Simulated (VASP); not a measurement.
# TiB₂: projected density of states

TiB₂ (space group P6/mmm, No. 191); a = 3.017 Å and c = 3.191 Å. Computed with PBEsol in VASP (15 × 15 × 12 k-points). The curves are smoothed (Gaussian, σ = 0.1 eV). Projections count the spheres around the atoms, so they don't add up to the total; percentages are shares of the projected part. Zero is the Fermi level. Bands go on below the plot.

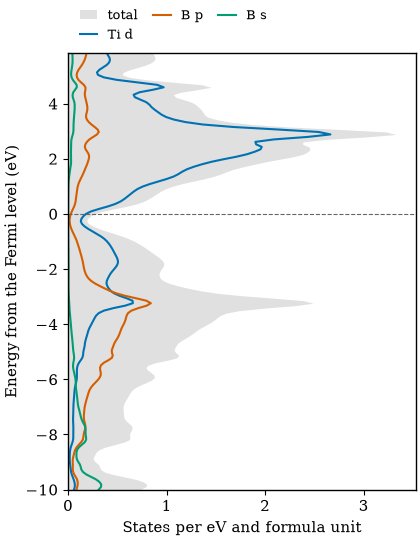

At the Fermi level the density of states is 0.27 states per eV and formula unit, mostly Ti d (87 %) with B p (13 %). That is read off the smoothed curve; the run's unsmoothed value, 0.23, hangs more on the mesh. The highest peak of filled states in the plot, at about −3.2 eV, is a mix of B p (52 %) and Ti d (39 %).

Measured cost: 70 s on 2 MPI ranks of AMD EPYC 7R43 (Zen 3), shared host (VASP, SCF and DOS, PBEsol, TiB2, 3 atoms, k-mesh 15×15×12, cutoff 420 eV).
